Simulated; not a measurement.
# V_Mg-Cl_F (−2) in a 72-atom cell of MgF2 (P4_2/mnm), part 2 of 2

Aim: the structure, spin and electronic states of V_Mg-Cl_F in MgF2 (P4_2/mnm) with charge −2. The model is a cell of 72 host atoms with 1 site emptied and Cl put on another atom's site.

Plane-wave PAW DFT, PBEsol; relaxation and single points of a defect supercell at fixed charge in a uniform background.

So far: Starting point; Relaxation, PBEsol.

## Step 3: Single point on the relaxed structure

Level of this step: plane-wave PAW DFT, PBEsol; single point of a charged defect supercell on the structure relaxed with PBEsol; PAW set soft_1.

Defect states can disperse in a cell of this size, so the energy is taken again at a 2×2×2 shifted mesh, on the relaxed structure. This run also reports how far each state near the gap is spread.

The sampling is now a 2×2×2 shifted mesh.

qm2.point/input.yaml

```yaml
crystal:
  checkpoint: "../qm2.relax.run"
  host: checkpoint
total_charge: -2
basis:
  ecutwfc: 420
  xc_grid: 2
hamiltonian:
  xc: pbesol
  pseudopotentials: { kind: paw, paw: { folder: soft_1 }, xc_functional: pbe }
kpoints:
  mp_grid: { grid: [2, 2, 2], shift: [0.5, 0.5, 0.5] }
scf:
  occupations: { method: fermi_dirac, width: 0.01 }
  max_iter: 60
output:
  forces: true
  eigenvalues: true
  charged_corrections:
    epsilon: [2.03, 2.03, 2.06]
    static_epsilon: [5.73, 5.73, 4.84]
    defect_position: [0.575866, 0.575866, 0.666667]
  eigenstates: { localisation: true }
  populations: true
  band_densities: [{ bands: [v1, v1] }, { bands: [c1, c1] }]
  write_density: true
  write_potential: true
  volumetric_format: npy
  elf: true
checkpoint:
  read: "../qm2.relax.run"
  write: "../qm2.point.run"
  compress: false
  write_wavefunctions: false
  write_every: 100000
```

The run is started by

```sh
> dft run input.yaml --threads 4 --pin off --max-ram 15073MiB --backend cpu --events-out ev --progress --plain --runs-dir out
```

Numbers of over 12 decimals in the logs are rounded to 6 here.

What it wrote:

```text
[...]
crystal.checkpoint: the structure is that of <dir>, a `relax` run, at its step 6: its result, under pbesol at a charge of -2 e; 71 atoms read, 0 with a starting moment; crystal.structure_sha256 for this input is
[...]
Crystal: 71 atoms, lattice volume = 791.292 Å³
Basis set: ecut = 420 eV, 15483 PW (Γ), exchange–correlation on 128×128×128 points (8 copies of the dense FFT grid, shifted against one another)
Bands: 355, of which v1, the nominal top of the filled ones, is band 284 counted from 1 (283 counted from 0)
Symmetry: 1 space group operations
[...]
k-points: 4 of 8 (time reversal used)
[...]
iter 1 solved again at ethr=5.41e-8 eV; its pass at ethr=3.10e-3 eV (dr2=3.08e-4 eV) is discarded
[...]
SCF iter   3: F=-82761.196115 eV  HF=-82761.196115 eV  |F-HF|=4.10e-9  |Δ(HF+E_count)|=   4.45e-7  Δρ=3.43e-6  dr2=4.36e-8  ethr=1.76e-11  ⟨swp⟩=12.0  Hψ=9889  notcnv=0
SCF 1 converged in 3 iterations: F = -82761.196115 eV  dr2 = 4.36e-8
[...]
SCF converged after 3 iterations
Free energy (F): -82761.196115 eV
[...]
Internal energy: -82761.196115 eV  (E = F + TS)
E sigma→0 (E₀):  -82761.196115 eV
Fermi energy:    6.925371 eV
[...]
--- Forces (eV/Å), atoms counted from 1 ---
  atom   1  Mg     0.00026696     0.00004880     0.00018291
  atom   2  Mg     0.00054396     0.00050718     0.00099547
  [... 12 atoms left out ...]
  atom  15  F      0.00021195     0.00006102    -0.00003907
  [... 12 atoms left out ...]
  atom  28  F      0.00031521    -0.00084372    -0.00057583
  [... 5 atoms left out ...]
  atom  34  F      0.00068154    -0.00074252     0.00008522
  [... 13 atoms left out ...]
  atom  48  F     -0.00108770     0.00008137    -0.00061104
  [... 5 atoms left out ...]
  atom  54  F     -0.00069119     0.00094185     0.00027022
  [... 1 atom left out ...]
  atom  56  Mg     0.00033104     0.00060404     0.00023577
  [... 4 atoms left out ...]
  atom  61  Mg     0.00095483     0.00104340    -0.00270982
  atom  62  Mg    -0.00005021     0.00016113     0.00040302
  [... 4 atoms left out ...]
  atom  67  Mg     0.00058592     0.00088752     0.00257681
  [... 2 atoms left out ...]
  atom  70  Cl     0.00170620     0.00112586     0.00049992
  [... 1 atom left out ...]
  max |Σ_I F_I| component: 3.80e-5 eV/Å
[...]
F Makov-Payne    = n/a  (the rows are of the electrons' constant alone; dft place-levels tells what screens the charge)
[...]
--- Band table (eV) ---
[...]
[... further k-points left out ...]
--- Löwdin populations: 71 sites ---
  site symbol       q [e]
     0     Mg      8.3483
     1     Mg      8.3488
  [... 12 atoms left out ...]
    14      F      7.7852
  [... 12 atoms left out ...]
    27      F      7.7948
  [... 5 atoms left out ...]
    33      F      7.7948
  [... 13 atoms left out ...]
    47      F      7.7948
  [... 5 atoms left out ...]
    53      F      7.7948
  [... 1 atom left out ...]
    55     Mg      8.3472
  [... 4 atoms left out ...]
    60     Mg      8.3893
    61     Mg      8.3472
  [... 4 atoms left out ...]
    66     Mg      8.3893
  [... 2 atoms left out ...]
    69     Cl      7.6499
  [... 1 atom left out ...]
  spilling = 0.004472 (of n_electrons = 568.000000)
--- Band densities, each state counted as filled ---
  window                                       electrons  max residual (eV)  cut levels
  bands: [v1, v1]                               2.000000            8.9e-10           0
  bands: [c1, c1]                               2.000000             2.4e-4           0
```

Wall time 74 s (4 threads of Arm Neoverse V2, shared host); peak memory 4.8 GiB.

Under PBEsol at a 2×2×2 shifted mesh the largest force component on this structure is 0.00 eV/Å.

States next to the filling edge at the first k-point, on the run's own zero (eigenstates.tsv). The participation number counts the atoms that a state is spread over, of 71; bands count from 0.

```
spin  band  energy (eV)  occupation  participation  largest share on  share
both   278        2.675        2.00            5.0               F15   0.38
both   279        2.715        2.00            6.5               F34   0.20
both   280        2.791        2.00            5.2               F15   0.35
both   281        3.678        2.00            2.5              Cl70   0.62
both   282        3.733        2.00            2.4              Cl70   0.63
both   283        4.222        2.00            1.7              Cl70   0.76
both   284        9.629        0.00           66.5               F57   0.02
both   285       10.809        0.00           54.9               F21   0.02
both   286       10.894        0.00           53.7               F63   0.04
both   287       10.993        0.00           49.2               F57   0.05
both   288       11.862        0.00           54.4               F33   0.03
```

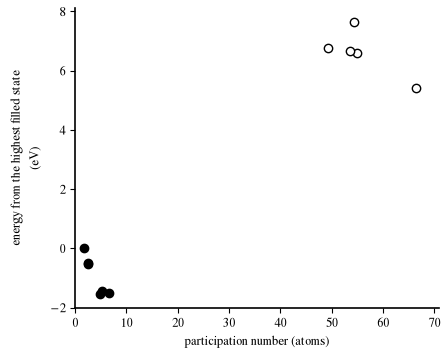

States next to the filling edge at the first k-point: energy against spread. Filled marks are occupied, open marks empty.

Under PBEsol at the first k-point of a 2×2×2 shifted mesh, the highest filled state is spread over 2 of 71 atoms, and the lowest empty one, 5.41 eV above it, is spread over 66 of 71 atoms.

Löwdin populations of the atoms near the centre, and their excess over far atoms of the same element, which can also hold differences between inequivalent host sites (the log counts sites from 0):

```
atom  distance from the centre (Å)  electrons  excess
Cl70                          0.60      7.650       -
 F48                          2.59      7.795   0.015
 F28                          2.59      7.795   0.015
 F54                          2.59      7.795   0.015
 F34                          2.59      7.795   0.015
Mg61                          2.79      8.389   0.040
Mg67                          2.79      8.389   0.040
 F15                          3.05      7.785   0.005
```

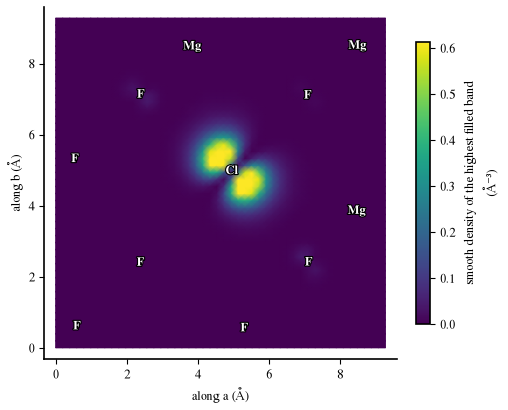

Smooth density of the highest filled band in the ab plane at fractional z = 0.667, through the centre, with atoms of Mg and F and Cl within 0.45 Å of it.

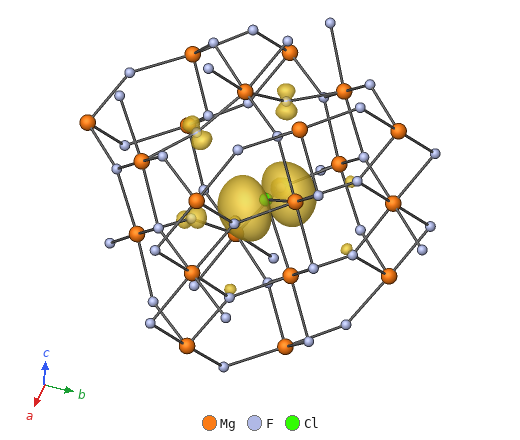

Surface of smooth density of the highest filled band = 0.064 Å⁻³, which holds about 70 % of the integral of its size. Atoms within 5.5 Å of the centre are drawn.

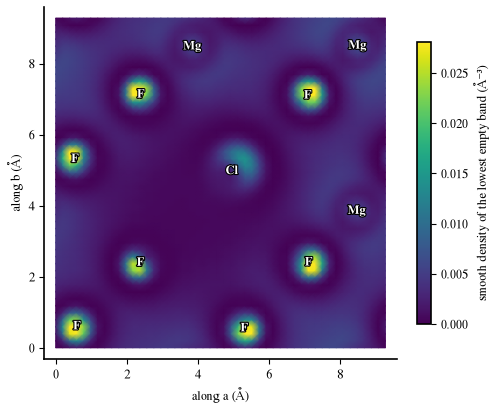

Smooth density of the lowest empty band in the ab plane at fractional z = 0.667, through the centre, with atoms of Mg and F and Cl within 0.45 Å of it.

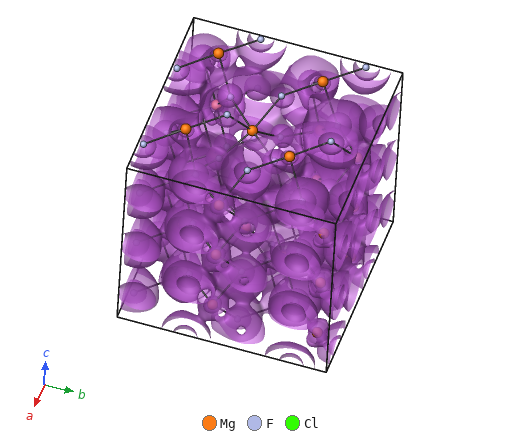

Surface of smooth density of the lowest empty band = 0.0025 Å⁻³, which holds about 70 % of the integral of its size.

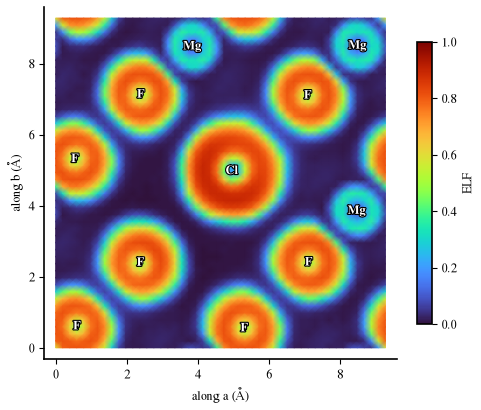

ELF in the ab plane at fractional z = 0.667, through the centre, with atoms of Mg and F and Cl within 0.45 Å of it. It is the smooth field of the valence electrons, not physical close to the nuclei.

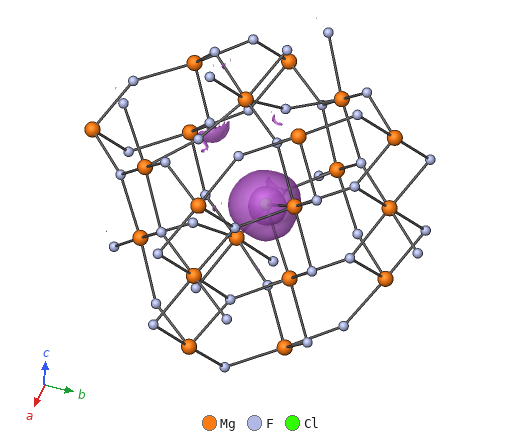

Surface of ELF = 0.82. Atoms within 5.5 Å of the centre are drawn.

## Step 4: Results

| Item | Value |
| --- | --- |
| charge | −2 |
| total moment | none, the run has no spin polarisation |
| energy gained in the first finished relaxation of this state as set up | 3.62 eV, from the randomly displaced start |
| largest displacement from the ideal sites | 0.39 Å |
| atoms nearest to the centre | Cl 0.60, F 2.59, F 2.59, F 2.59, F 2.59, Mg 2.79, Mg 2.79 Å |
| highest filled state at the first k-point | spread over 2 of 71 atoms |
| lowest empty state at the first k-point | 5.41 eV above it, spread over 66 of 71 atoms |

What this shows: At charge −2 the cell relaxes by 3.62 eV from its start (a figure that depends in part on that start) in its first finished relaxation; after the last one (PBEsol) atoms stand up to 0.39 Å from the ideal sites; at the first k-point the highest filled state is spread over 2 of 71 atoms and the lowest empty one lies 5.41 eV above it. The energy fell by 3.624 eV from the randomly displaced start; against the sites as typed, Cl70 ends farthest off, by 0.39 Å, once the mean shift is taken out. Limits: PBEsol makes the gap too small and tends to spread out bound carriers.

[Logs are printed without paths, hosts, clocks, repeated set-up lines and the standing remarks that a program may print on its own settings, such as how far it seeks lower states.]

[Hosts, paths, dates, database ids (printed as entryN), source tags and the programs' standing remarks are cut or masked in the printed files.]

[A defect's name tells the site on which it was built; relaxed atoms can leave that site.]

[For some hosts the program warned that the k-mesh of the response run may be too coarse for force constants and the static dielectric constant; such warnings are not shown here.]
